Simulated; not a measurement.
# LiH: the dielectric function

LiH (space group Fm3̄m, No. 225), with a = 4.074 Å. The run used PBE, for independent particles, on a mesh of 8 × 8 × 8 k-points, with Gaussian lines of 0.25 eV full width.

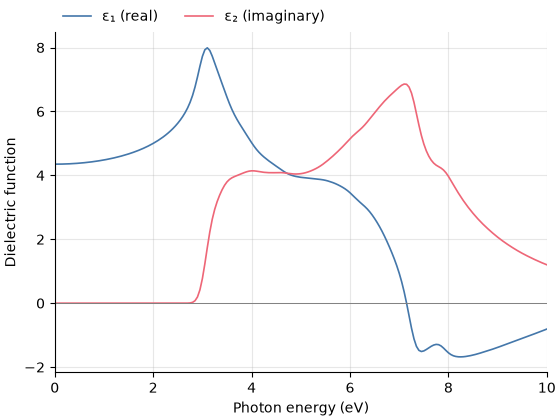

The curve of ε₁ starts from ε∞ = 4.35, which gives a refractive index of 2.09 for light well below the gap. ε₂ is largest at 7.1 eV, where it reaches 6.86. ε₁ turns negative at 7.1 eV. The smallest vertical gap on the mesh is 3.02 eV.

Small bumps, above all near the onset, can be left over from the k-mesh. Excitons are missing, so measured absorption is stronger near its onset. Local fields are left out too. Since PBE tends to underestimate gaps, a measured spectrum probably starts at higher energy, and what the run absorbs below the true gap is an error of the functional.

Values given without a source come from calculations.

The run (SCF and optical response, PBE, LiH, 2 atoms, k-mesh 9×9×9, cutoff 420 eV, dense mesh 8×8×8) took 0.89 s on 4 threads of Arm Neoverse V2, shared host.
